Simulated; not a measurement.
# Ti₅Te₄ seen along its three axes

Ti₅Te₄, tetragonal, space group I4/m (No. 87); a = 10.081 Å and c = 3.658 Å. The picture shows the structure after relaxing cell and atoms with PBEsol.

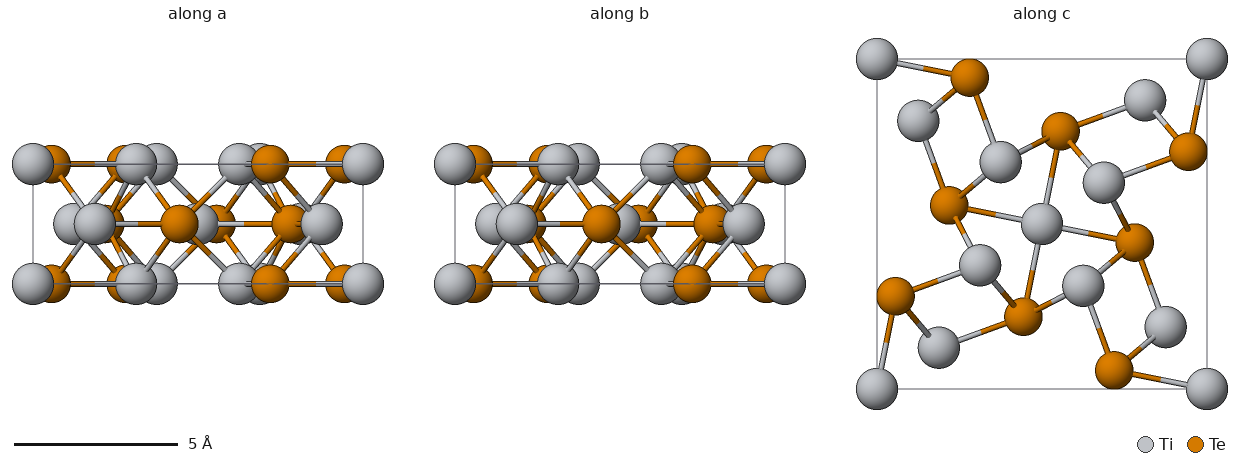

Down c the outline of the cell is a square, 10.08 Å on a side. The other two views show the cell's height c = 3.66 Å.

Atoms that lie behind one another merge in such a view: the 33 balls drawn show at 29 places down a, 29 places down b and 21 places down c.

The structure is taken as given: this run doesn't tell whether it is the form that the compound takes at room conditions.

Run time: 5.1 min on 4 threads of Arm Neoverse V1, shared host (cell relaxation, PBEsol, Ti5Te4, 9 atoms, k-mesh 11×11×11, cutoff 420 eV).
